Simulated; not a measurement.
# HfS: what the fields show

```
Hf S
1.0
     3.55660    0.00000    0.00000
    -1.77830    3.08011    0.00000
     0.00000    0.00000    3.56690
Hf S
1 1
Direct
  0.00000 0.00000 0.00000
  0.66667 0.33333 0.50000
```

Space group P-6m2; a structure from a database of computed crystals, not necessarily the ambient phase; computed pressure about −14 GPa in this cell.

Theory: DFT PBE, scalar-relativistic, plane waves, PAW.

In a PAW calculation such maps are meaningful between the atoms, not at the nuclei.

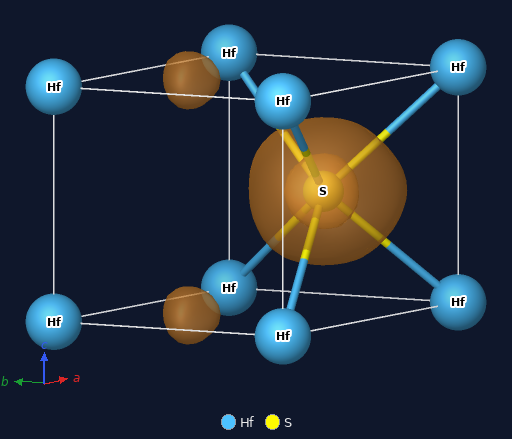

Figure 1. Isosurface of the ELF at 0.7 (orange), seen at an oblique angle. Core shells and regions of very low density are left out. Sticks mark near contacts.

### What do the ELF domains correspond to?

The surface consists of one region wrapped around S (its valence shell) and one pocket between the atoms, centred on no nucleus (multi-centre or interstitial), counted in one cell of 2 atoms. Any copies at cell faces, edges or corners count once.


Hf–S (2.72 Å): the ELF peaks at about 0.85 in the valence shell of S, 0.8 Å from its nucleus, and is about 0.30 at the midpoint: no localised pair shows between them.

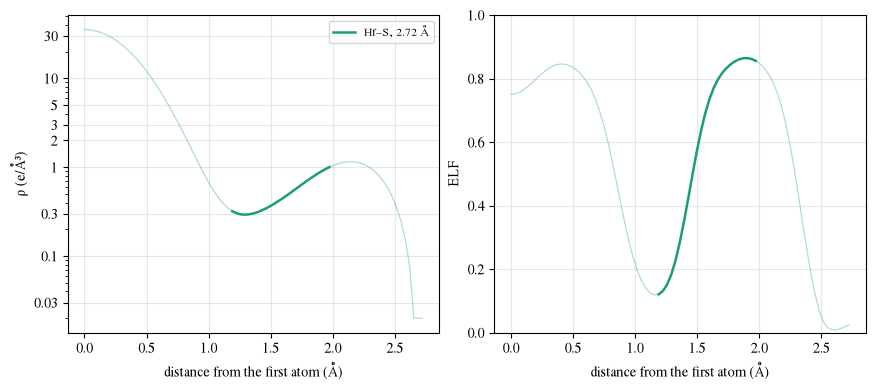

Figure 2. Valence electron density and electron localisation function along straight lines between neighbouring atoms. Thin, pale parts lie inside the atomic spheres.

### What can be read from the curves?

Hf–S (2.72 Å): ρ is about 0.3 e/Å³ halfway; the ELF peaks at about 0.85 in the valence shell of S, 0.8 Å from its nucleus, and is about 0.30 at the midpoint: no shared electron pair shows on this line.

### Metal or insulator at this level of theory?

It is metallic or semimetallic at this level of theory: no gap opens.

Time and hardware: a run of the PBE single point behind this (2 atoms in its input) took 9.4 s of wall time on one thread of Intel Xeon 6975P-C (Granite Rapids), with a peak memory of 0.51 GiB. Command: `dft run input.yaml --threads 1 --pin off --max-ram 2048MiB --backend cpu --events-out ev --progress --plain --runs-dir out`. The host was shared, so the time is rough. The program was a development build.
